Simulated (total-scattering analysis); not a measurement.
# Ripples in G(r) from a short Q range: amorphous Ni

Amorphous Ni at 300 K, in a periodic box of 500 atoms; classical molecular dynamics, EAM universal-3 functions (Foiles, Baskes and Daw, Phys. Rev. B 33, 7983 (1986)). The density is 8.50 g/cm³. All curves are averages over 8.0 ps. How it was made: 500 atoms placed at random at 7.86 g/cm³, melted at 2330 K for 8 ps, cooled at 1000 K/ps. So fast a quench leaves no time for crystals.

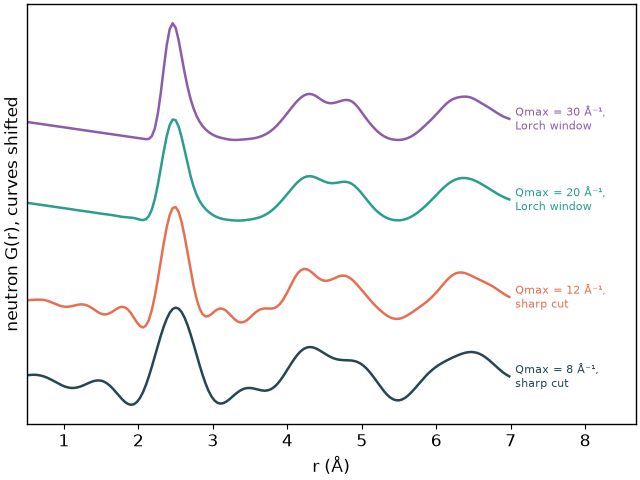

G(r) is the sine transform of Q(S(Q) − 1), and S(Q) is only known up to some Qmax. With a sharp cut and a larger Qmax narrow peaks get sharper: the one at 2.50 Å rises from 6.5 Å⁻² at 8 Å⁻¹ to 8.8 Å⁻² at 12 Å⁻¹.

Values given without a source come from calculations.

Run time: 5.9 s on 1 thread of AMD EPYC 9R45 (Zen 5), shared host (LAMMPS, dynamics of 12592 steps in all, Ni, 500 atoms).
